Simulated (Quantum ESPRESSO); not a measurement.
# The band structure of ZnO

A slab with the composition ZnO, 9.4 Å thick, a = 3.249 Å and b = 5.206 Å in the plane. The plot shows bands taken from an LDA calculation by Quantum ESPRESSO (a plane-wave cutoff of 544 eV and 10 × 6 × 1 k-points). Dots are the computed points. Zero is the top of the valence band.

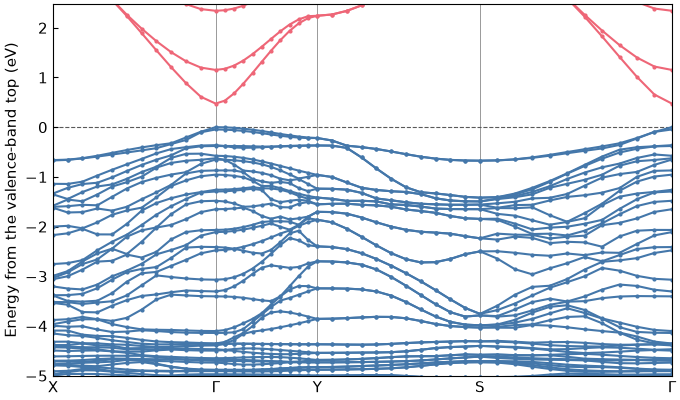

Both band edges lie at Γ on this path. The gap is 0.47 eV and direct on this path, to within 0.01 eV. Gaps from LDA tend to fall short of measured ones, often by a third or more.

Wall times in the study that this comes from, which may hold more runs than are used here (Quantum ESPRESSO's pw.x, LDA, ZnO, 16 atoms, cutoff 544.2 eV), all on 8 MPI ranks of Intel Xeon at 2.70GHz, shared host:

| run | k-mesh | wall time |
| --- | --- | --- |
| SCF | 10×6×1 | 3.9 min |
| bands at fixed density | – | 2.6 min |

Each time is that of one step. Some steps read the files of earlier runs, which need not all be listed here.

[This study's Quantum ESPRESSO runs used version 7.5.]
